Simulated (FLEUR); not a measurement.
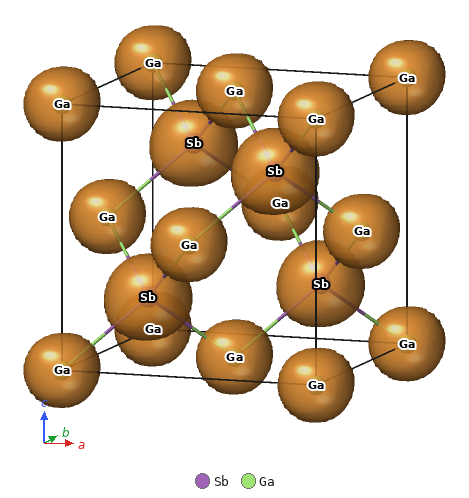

GaSb. Isosurface of the electron density at 0.6 e/Å³ (orange), seen at an oblique angle. Sticks mark near contacts.

Space group F-43m.

The calculation used FLEUR, Kohn-Sham DFT of a periodic cell, PBE, all-electron.

The calculation treats all electrons.

```yaml
crystal:
  lattice:
    - [6.11800, 0.00000, 0.00000]
    - [0.00000, 0.00000, -6.11800]
    - [0.00000, 6.11800, 0.00000]
  atoms:
    - { symbol: Sb, position: [0.75000, 0.75000, 0.25000] }
    - { symbol: Sb, position: [0.25000, 0.75000, 0.75000] }
    - { symbol: Sb, position: [0.25000, 0.25000, 0.25000] }
    - { symbol: Sb, position: [0.75000, 0.25000, 0.75000] }
    - { symbol: Ga, position: [0.50000, 0.50000, 0.00000] }
    - { symbol: Ga, position: [0.00000, 0.50000, 0.50000] }
    - { symbol: Ga, position: [0.00000, 0.00000, 0.00000] }
    - { symbol: Ga, position: [0.50000, 0.00000, 0.50000] }
```

Q: What does this surface tell about the bonding?

A: At this value the density breaks into separate islands. It bridges none of the near contacts. It is pinched off along the shortest Ga–Sb (2.65 Å) contacts. On the grid the lowest density along these lines, outside the cores, is 0.41 e/Å³ (Ga–Sb, 2.65 Å).

Run time: the PBE single point behind this (2 atoms in its input) took 88 s of wall time on one thread of Arm Neoverse V1. Launch command: `inpgen -f crystal.txt -profile fastHighL; fleur_MPI`. The host was shared with other jobs.
